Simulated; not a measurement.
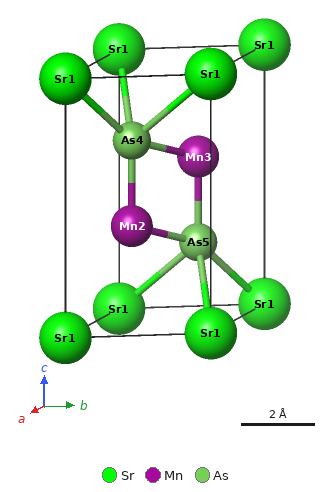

Fig. 1: The input geometry (ball-and-stick view of the cell of the calculation, seen slightly off an axis; atoms are numbered from 1 in the order of the input). Near neighbours in the crystal (not all of them lie inside the picture): Sr has 6 As at 3.14 Å; Mn has 4 As at 2.43 to 2.48 Å; As has 4 Mn at 2.43 to 2.48 Å and 3 Sr at 3.14 Å.

# Run report: SrMn2As2, single-point calculation

The run: single-point calculation of SrMn2As2 (5 atoms in the cell). Method and program: DFT PBE, scalar-relativistic, plane waves, PAW, spin-polarised.

The structure derives from a Materials Project entry. Figures and captions count atoms from 1; the log counts them from 0 in places.

## Input
```yaml
crystal:
  lattice:
    - [4.0763099881, 0.0, 0.0]
    - [-2.0381549941, 3.5301880034, 0.0]
    - [0.0, 0.0, 7.351467]
  atoms:
    - { symbol: Sr, position: [0.0, 0.0, 0.0] }
    - { symbol: Mn, position: [0.66666667, 0.33333333, 0.387683], spin: 3.02 }
    - { symbol: Mn, position: [0.33333333, 0.66666667, 0.612317], spin: 3.02 }
    - { symbol: As, position: [0.66666667, 0.33333333, 0.717957] }
    - { symbol: As, position: [0.33333333, 0.66666667, 0.282043] }
basis:
  ecutwfc: 420
kpoints:
  mp_grid: { grid: [12, 12, 6] }
hamiltonian:
  xc: pbe
scf:
  occupations: { method: gaussian, width: 0.1 }
output:
  forces: true
  stress: true
  eigenvalues: true
  populations: true
  write_density: true
  write_potential: true
  elf: true
  volumetric_format: npy
magnetization:
  spin_polarized: true
```

Run on 1 thread of Intel Xeon @ 2.50GHz (Skylake/Cascade Lake), 96 GiB of memory available, shared host.

Launched with:
```bash
dft run input.yaml --threads 1 --pin off --max-ram 2560MiB --backend cpu --events-out ev --progress --plain --runs-dir out
```

## Output
```
Engine: dft, x86_64-unknown-linux-gnu
Pseudopotentials: kind: paw
Pseudopotential: Sr, paw, valence charge 10, recommended cutoff 420 eV (normal), Sr.paw
Pseudopotential: Mn, paw, valence charge 15, recommended cutoff 420 eV (normal), Mn.paw
Pseudopotential: As, paw, valence charge 15, recommended cutoff 420 eV (normal), As.paw
Functional definition: PBE
  parameter kappa = 0.804
  parameter beta = 0.06672455060314922
  exchange = pbe_x(kappa = kappa, mu = beta*pi^2/3)
  correlation = pbe_c(beta = beta)
Crystal: 5 atoms, lattice volume = 105.789 Å³
Basis set: ecut = 420 eV, 2053 PW (Γ), exchange–correlation on 60×60×100 points (8 copies of the dense FFT grid, shifted against one another)
Bands: 46, of which v1, the nominal top of the filled ones, is band 35 counted from 1 (34 counted from 0)
Symmetry: 12 space group operations
Space group: P-3m1 (ITA 164), of the structure as read, at distance tolerance 4.7e-5 Å
Magnetic group: BNS 164.85 (UNI 1315), of the structure as read, at distance tolerance 4.7e-5 Å
k-points: 100 of 864
Non-local potential: Sr, projectors of the file, l = 0: 3, l = 1: 2, l = 2: 2
Non-local potential: Mn, projectors of the file, l = 0: 3, l = 1: 2, l = 2: 3, l = 3: 1
Non-local potential: As, projectors of the file, l = 0: 2, l = 1: 2, l = 2: 3, l = 3: 1
PAW form: soft (Blöchl's): semilocal exchange-correlation on the pseudo side does not see the compensation charge
PAW one-centre angular grid: Sr, 110 points (default); XC on 64 Gauss nodes
PAW one-centre angular grid: Mn, 590 points (default); XC on 64 Gauss nodes
PAW one-centre angular grid: As, 590 points (default); XC on 64 Gauss nodes
Initial density: superposition of atomic densities (chi_scale 0.1, normalization cell, long waves kept (reshape's long-wave potential 0.12 eV rms))
Starting moments: Σ|m| = 6.04 μB on 2 of 5 sites
Initial wavefunctions: pseudopotential atomic-orbital guess
Functional: x = pbe(κ = 0.804, μ = 0.2195149727645171), c = pbe(β = 0.06672455060314922)
SCF iter   1: F=—  HF=-21056.016861 eV  |F-HF|=—  |Δ(HF+E_count)|=         —  Δρ=3.80e-2 (↑3.80e-2 ↓2.76e-2)  dr2=5.18e0  dr2_m=6.35e-1  M=6.481 μB ∫|m|=7.026 μB  β_m=0.30  ethr=3.10e-3  ⟨swp⟩=7.8  Hψ=40814  notcnv=0  defer=3
Mixer restart at iter 1: flushing history
preconditioner: auto → Kerker (q_TF=auto, 2.547 Å⁻¹)  [metal: Δε(μ)=0.002 eV  Ē_g=9.284 eV  σ=0.100 eV  W_gap=0.01  n_scr=34 (ndim 8)  ℏωp=20.4 eV  f_vac=0.000  D(μ)=7.89/eV (n_scr^D=98)]
spin=Collinear: Kerker preconditioning applied to the charge; magnetization (m = ρ↑ − ρ↓) channel mixes plain (no charge-response kernel on spin).
SCF iter   2: F=—  HF=-21056.034207 eV  |F-HF|=—  |Δ(HF+E_count)|=   1.73e-2  Δρ=2.44e-2 (↑2.44e-2 ↓1.79e-2)  dr2=3.03e0  dr2_m=1.82e-1  M=6.277 μB ∫|m|=6.837 μB  β_m=0.58  ethr=3.10e-3  ⟨swp⟩=2.1  Hψ=12176  notcnv=0  defer=730
SCF iter   3: F=—  HF=-21056.351751 eV  |F-HF|=—  |Δ(HF+E_count)|=   3.18e-1  Δρ=1.17e-2 (↑6.73e-3 ↓1.17e-2)  dr2=2.78e-1  dr2_m=4.95e-2  M=5.837 μB ∫|m|=6.467 μB  β_m=0.79  ethr=3.10e-3  ⟨swp⟩=3.0  Hψ=14097  notcnv=0  defer=732
SCF iter   4: F=—  HF=-21056.393102 eV  |F-HF|=—  |Δ(HF+E_count)|=         —  Δρ=6.63e-3 (↑6.63e-3 ↓3.59e-3)  dr2=3.99e-2  dr2_m=1.82e-2  M=5.689 μB ∫|m|=6.327 μB  β_m=0.79  ethr=3.97e-4  ⟨swp⟩=2.3  Hψ=17656  notcnv=0  defer=750
Mixer restart at iter 4: flushing history
SCF iter   5: F=—  HF=-21056.380378 eV  |F-HF|=—  |Δ(HF+E_count)|=   1.27e-2  Δρ=1.93e-3 (↑1.93e-3 ↓1.82e-3)  dr2=2.29e-2  dr2_m=1.08e-4  M=5.734 μB ∫|m|=6.364 μB  β_m=0.70  ethr=5.71e-5  ⟨swp⟩=2.0  Hψ=17336  notcnv=0  defer=748
SCF iter   6: F=—  HF=-21056.370467 eV  |F-HF|=—  |Δ(HF+E_count)|=   9.91e-3  Δρ=2.30e-3 (↑2.30e-3 ↓1.06e-3)  dr2=9.53e-3  dr2_m=1.02e-3  M=5.714 μB ∫|m|=6.340 μB  β_m=0.85  ethr=3.27e-5  ⟨swp⟩=2.0  Hψ=16026  notcnv=0  defer=747
SCF iter   7: F=—  HF=-21056.373197 eV  |F-HF|=—  |Δ(HF+E_count)|=   2.73e-3  Δρ=1.53e-3 (↑1.53e-3 ↓5.46e-4)  dr2=3.92e-3  dr2_m=5.50e-4  M=5.760 μB ∫|m|=6.379 μB  β_m=0.70  ethr=1.36e-5  ⟨swp⟩=2.0  Hψ=17214  notcnv=0  defer=746
SCF iter   8: F=—  HF=-21056.371698 eV  |F-HF|=—  |Δ(HF+E_count)|=   1.50e-3  Δρ=4.34e-4 (↑4.04e-4 ↓4.34e-4)  dr2=1.18e-3  dr2_m=7.50e-5  M=5.753 μB ∫|m|=6.372 μB  β_m=0.85  ethr=5.61e-6  ⟨swp⟩=2.0  Hψ=15234  notcnv=0  defer=744
SCF iter   9: F=—  HF=-21056.371799 eV  |F-HF|=—  |Δ(HF+E_count)|=   1.01e-4  Δρ=2.03e-4 (↑1.45e-4 ↓2.03e-4)  dr2=1.72e-4  dr2_m=1.46e-6  M=5.762 μB ∫|m|=6.380 μB  β_m=0.92  ethr=1.68e-6  ⟨swp⟩=2.0  Hψ=11521  notcnv=0  defer=744
SCF iter  10: F=—  HF=-21056.371840 eV  |F-HF|=—  |Δ(HF+E_count)|=   4.08e-5  Δρ=3.12e-5 (↑2.71e-5 ↓3.12e-5)  dr2=6.49e-6  dr2_m=3.05e-7  M=5.757 μB ∫|m|=6.376 μB  β_m=0.96  ethr=2.46e-7  ⟨swp⟩=2.0  Hψ=11432  notcnv=0  defer=744
SCF iter  11: F=—  HF=-21056.371827 eV  |F-HF|=—  |Δ(HF+E_count)|=   1.26e-5  Δρ=2.53e-5 (↑2.53e-5 ↓1.96e-5)  dr2=3.47e-6  dr2_m=1.85e-8  M=5.756 μB ∫|m|=6.375 μB  β_m=0.98  ethr=9.28e-9  ⟨swp⟩=2.0  Hψ=11772  notcnv=0  defer=744
SCF iter  12: F=—  HF=-21056.371828 eV  |F-HF|=—  |Δ(HF+E_count)|=   3.24e-7  Δρ=1.06e-5 (↑1.06e-5 ↓5.20e-6)  dr2=3.74e-7  dr2_m=9.33e-9  M=5.756 μB ∫|m|=6.375 μB  β_m=0.99  ethr=4.96e-9  ⟨swp⟩=2.0  Hψ=11240  notcnv=0  defer=744
SCF iter  13: F=—  HF=-21056.371828 eV  |F-HF|=—  |Δ(HF+E_count)|=   2.53e-8  Δρ=1.30e-6 (↑9.65e-7 ↓1.30e-6)  dr2=4.45e-9  dr2_m=9.61e-11  M=5.756 μB ∫|m|=6.375 μB  β_m=1.00  ethr=5.35e-10  ⟨swp⟩=2.0  Hψ=10875  notcnv=0  defer=744
SCF iter  14: F=-21056.371828 eV  HF=-21056.371828 eV  |F-HF|=4.75e-9  |Δ(HF+E_count)|=   4.09e-9  Δρ=1.14e-6 (↑7.01e-7 ↓1.14e-6)  dr2=5.44e-9  dr2_m=7.26e-11  M=5.756 μB ∫|m|=6.375 μB  ethr=6.35e-12  ⟨swp⟩=13.6  Hψ=65736  notcnv=0
SCF 1 converged in 14 iterations: F = -21056.371828 eV  dr2 = 5.44e-9
  greatest PAW one-centre occupation: 1.001 electrons in one spin orbital (limit 2), on the Mn atom at site 2 (counted from 0), in its partial waves of l = 1
```

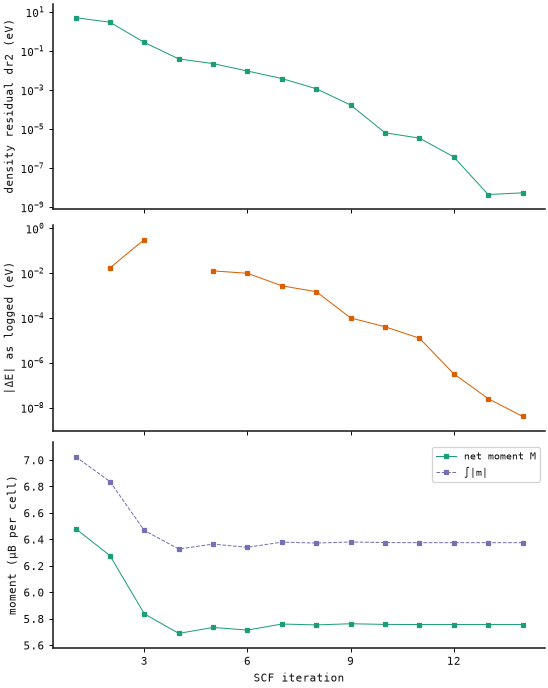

Fig. 2: Convergence of the self-consistent field: density residual dr2, size of the energy change and magnetic moment against the SCF iteration. The residual falls almost steadily, with no more than small rises. The net moment goes from 6.5 to 5.8 μB per cell.

```
WARN: an SCF from antiferromagnetic starting moments (0.00, -3.02, 3.02, 0.00, 0.00 Bohr magnetons, atom by atom) was not made, by what the run has read of turns of its moments that order reads lower: the deck asks for what bars it, or types moments that do (magnetization.spin_polarized, in the input reference, names some of the keys), or the run goes by scf.lower_state_search: light, the default, which as a rule tries one only behind a close that has lost an order of both signs, or on which an open d or half-filled 4f shell of a PAW file has lost a moment that was set nearer to Hund's than to what is left; or, under a Hubbard U, one that names an f shell that the input leaves bare beside given moments, or a larger moment for a shell of low spin that is given one. standard, with a start from the atoms, tries one behind each close (in a relaxation, ahead of its steps or at their end). To set out from that order, type those moments (crystal.atoms[].spin; where shells were raised to Hund's moment, beside crystal.symmetry.detect: false) under scf.lower_state_search: light. The bands of the close that named these starting moments, or of the one ahead of a search that led to it (under cold or Methfessel-Paxton smearing those of the Gaussian ahead of it) read a cost of -256.67 meV for the turn to them, carried on from a small turn (-256.67 by the pairs of d shells alone)
SCF converged after 14 iterations
Magnetization: 5.7558 μB (37.8779 up, 32.1221 down)
Absolute magnetization: 6.3702 μB (∫|ρ↑−ρ↓|, with the PAW one-centre terms)
Spin contamination: 0.2207 ħ² per cell (⟨S²⟩ above its minimum at these occupations)
Per-site moments (μB) at R_I (Å): [(0.01141749892698833, 1.2938224672218592), (2.7242489781818393, 1.0015493449326751), (2.724248978181838, 1.001549344932675), (-0.09437333473111441, 1.0015493449326751), (-0.09437333473111505, 1.001549344932675)]
Free energy (F): -21056.371828 eV
Harris-Foulkes:  -21056.371828 eV  (|F-HF|=4.75e-9)
Internal energy: -21056.350713 eV  (E = F + TS)
E sigma→0 (E₀):  -21056.361270 eV
Entropy (-TS):   -0.021115 eV (-4.223 meV/atom)
Fermi energy:    10.923811 eV
--- Per-component energies (eV) ---
  E_band       = -1099.078304
  E_kinetic    = 1062.840341
  E_local      = -10015.518377  (includes V_loc(G=0)·N_el)
  E_nonlocal   = -647.337803
  E_hartree    = 4648.749633
  E_xc         = -558.782392
  E_vxc        = -611.267436  (∫ρ·V_xc dr)
  E_paw        = -8972.130240  (= ΣΔE_a)
  E_vpaw       = -185.299903  (= ΣTr[D̂ρ^β])
  E_aug_tail   = -0.000002  (compensation charges beyond the density's cutoff)
  E_ewald      = -6574.171872
  E_smearing   = -0.021115  (= −TS)
  E_closure    = 0.000000  (closes the sum)
  Σ components = -21056.371828   (vs F -21056.371828, Δ=0.00e0)
--- Forces (eV/Å), atoms counted from 1 ---
  atom   1  Sr    -0.00000000    -0.00000000     0.00000000
  atom   2  Mn     0.00000000     0.00000000     0.04000588
  atom   3  Mn    -0.00000000    -0.00000000    -0.04000588
  atom   4  As    -0.00000000     0.00000000    -0.06265656
  atom   5  As     0.00000000    -0.00000000     0.06265656
  max |Σ_I F_I| component: 1.62e-17 eV/Å
--- Stress (GPa, compression-positive) ---
       -0.615785      -0.000000      -0.000000
       -0.000000      -0.615785       0.000000
       -0.000000       0.000000      -0.667350
  P = ⅓ Tr σ = -0.6330 GPa (-6.330 kbar)
--- Band table (eV; the first three rows and the last of 200) ---
  k-point 0 ↑: bands = ["-69.5104", "-69.4988", "-38.3544", "-38.3544", "-38.3184", "-38.3184", "-38.1407", "-38.1067", "-24.3350", "-24.3084", "-24.3083", "-24.3083", "-24.3082", "-24.3082", "-24.3034", "-24.2942", "-24.2942", "-24.2938", "-24.2938", "-6.4916", "-6.3007", "-6.3007", "-0.9505", "0.1448", "6.1042", "7.2934", "7.2934", "7.3103", "7.5286", "7.5286", "8.9229", "8.9229", "9.3244", "9.7435", "9.7435", "11.6790", "11.6790", "12.2544", "12.5604", "12.9749", "12.9749", "13.6183", "14.3277", "14.6634", "14.6634", "15.1249"]
  k-point 1 ↑: bands = ["-69.5104", "-69.4988", "-38.3544", "-38.3544", "-38.3184", "-38.3184", "-38.1407", "-38.1067", "-24.3350", "-24.3083", "-24.3083", "-24.3082", "-24.3082", "-24.3081", "-24.3037", "-24.2941", "-24.2941", "-24.2939", "-24.2939", "-6.4928", "-6.3007", "-6.3007", "-0.8965", "0.0722", "6.1755", "7.2740", "7.2740", "7.3025", "7.5485", "7.5485", "8.9370", "8.9370", "9.3202", "9.7316", "9.7316", "11.5831", "11.7254", "11.7254", "12.8067", "12.8067", "13.3946", "13.6421", "14.2810", "14.6808", "14.6808", "15.3415"]
  k-point 2 ↑: bands = ["-69.5104", "-69.4988", "-38.3544", "-38.3544", "-38.3184", "-38.3184", "-38.1407", "-38.1067", "-24.3349", "-24.3083", "-24.3083", "-24.3083", "-24.3083", "-24.3075", "-24.3043", "-24.2941", "-24.2941", "-24.2939", "-24.2939", "-6.4953", "-6.3007", "-6.3007", "-0.7563", "-0.1044", "6.3292", "7.2419", "7.2419", "7.2781", "7.5816", "7.5816", "8.9660", "8.9660", "9.3119", "9.7073", "9.7073", "11.0357", "11.8622", "11.8622", "12.4752", "12.4752", "13.7142", "14.1487", "14.4030", "14.6611", "14.6611", "15.8958"]
  k-point 99 ↓: bands = ["-66.4616", "-66.4616", "-35.3904", "-35.3904", "-35.2601", "-35.2278", "-35.2278", "-35.2048", "-24.3610", "-24.3307", "-24.3307", "-24.3305", "-24.3200", "-24.3200", "-24.3195", "-24.3158", "-24.3157", "-24.3157", "-24.2678", "-6.5031", "-6.5031", "-6.3825", "0.2475", "0.2475", "6.8895", "6.8895", "7.4265", "7.5657", "8.4540", "8.4540", "10.3589", "10.9090", "11.0439", "11.0439", "11.8755", "12.2409", "12.2409", "12.7365", "12.7365", "13.3564", "14.5572", "14.5572", "15.8929", "17.4451", "17.4451", "17.4626"]
--- Löwdin populations: 5 sites ---
  site symbol       q [e]    m [muB]
     0     Sr      8.4298     0.0007
     1     Mn     14.4257     3.0130
     2     Mn     14.4257     3.0130
     3     As     15.9546    -0.1657
     4     As     15.9546    -0.1657
  spilling = 0.011566 (of n_electrons = 70.000000)
```

## File populations.tsv
```
# site	symbol	l	j	q_up	q_dn
# orbitals = lowdin
# n_electrons = 70.000000
# spilling = 0.011566
0	Sr	0_4S	-	0.985836	0.986267
0	Sr	0_5S	-	0.239117	0.236368
0	Sr	1_4P	-	2.990289	2.991930
1	Mn	0_3S	-	0.999266	0.999356
1	Mn	0_4S	-	0.298373	0.246842
1	Mn	1_3P	-	2.997733	2.997588
1	Mn	2_3D	-	4.423950	1.462579
2	Mn	0_3S	-	0.999266	0.999356
2	Mn	0_4S	-	0.298373	0.246842
2	Mn	1_3P	-	2.997733	2.997588
2	Mn	2_3D	-	4.423950	1.462579
3	As	0_4S	-	0.867193	0.853487
3	As	1_4P	-	2.027771	2.207632
3	As	2_3D	-	4.999483	4.999039
4	As	0_4S	-	0.867193	0.853487
4	As	1_4P	-	2.027771	2.207632
4	As	2_3D	-	4.999483	4.999039
```

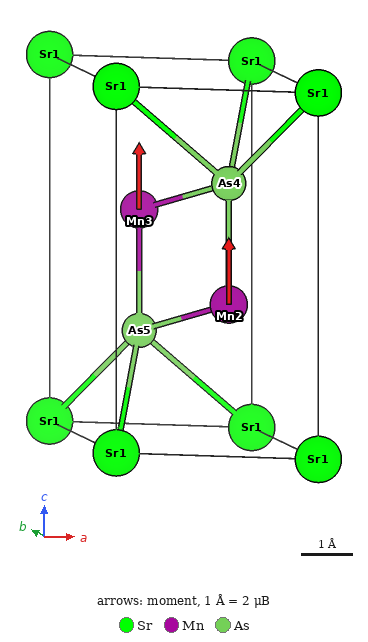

Fig. 3: Magnetic moments of the sites as red arrows (ball-and-stick view of the cell of the calculation, seen slightly off an axis; atoms are numbered from 1 in the order of the input); small moments hardly show. The run is collinear, so the axis drawn is arbitrary. Site moments: Mn2, Mn3 (2.72 μB); As4, As5 (−0.09 μB). They are counted near the atoms and needn't add up to the moment of the cell.

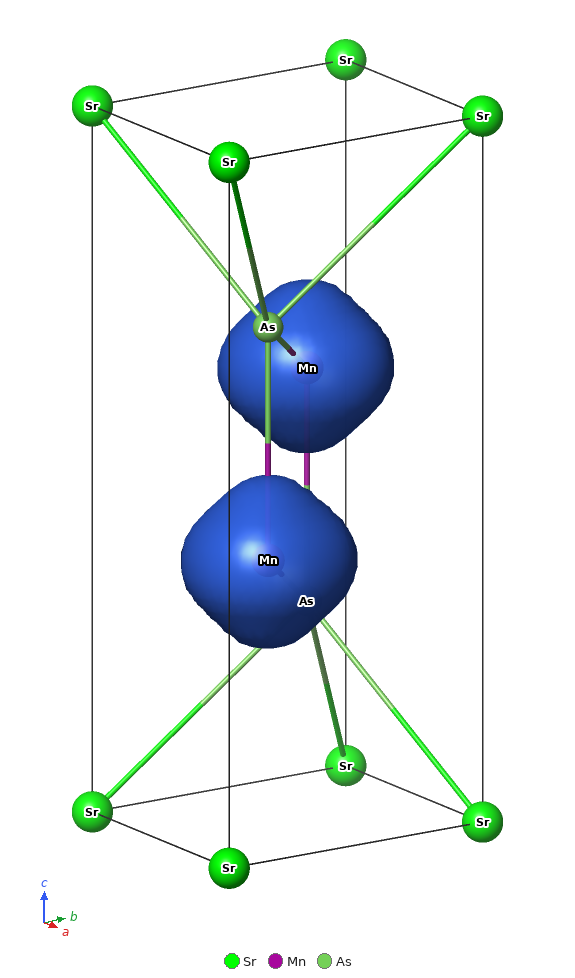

Fig. 4: Isosurface of the magnetisation density (up minus down) at +0.2 e/Å³ (blue), seen slightly off an axis. Sticks mark near contacts. The outline is the cell set on symmetry axes. The cell of the calculation (5 atoms) carries 5.8 μB net. Core electrons are frozen (PAW), so the fields are smoothed inside the atomic spheres.

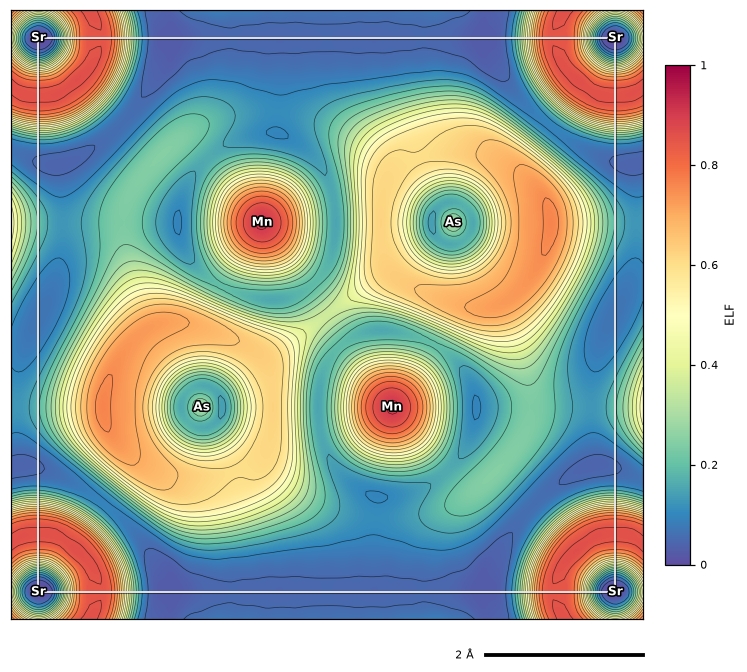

Fig. 5: ELF on the (110) plane of the conventional cell. The section cuts through Sr, Mn and As sites. Mn–As (2.43 Å): the ELF is about 0.40 at the midpoint (a polar contact without a shared pair, in a metal). Sr–As (3.14 Å): the ELF peaks at about 0.70 in the valence shell of As, 1.1 Å from its nucleus, and drops to about 0.10 between the two atoms (a polar contact without a shared pair, in a metal). Mn–As (2.48 Å): the ELF is about 0.50 at the midpoint (no shared pair; the contact is polar). The strong features right at Sr and Mn lie inside the PAW spheres (semicore, d or f shells) and say nothing about bonding.

## Summary

```tsv
quantity	value
outcome	converged
space group (tolerance 0.01 Å)	P-3m1 (164)
electrons treated	70
free energy	−21056.3718 eV
Fermi energy	10.924 eV
gap on the k-point mesh	none (metallic)
net moment of the cell	5.76 μB
integrated absolute moment	6.37 μB
pressure	−0.63 GPa
largest force (length of the vector)	0.063 eV/Å
wall time	84 s
peak memory	0.96 GiB
```

## Notes

The electronic state found may not be the lowest one. The program warns: another magnetic order may lie lower.
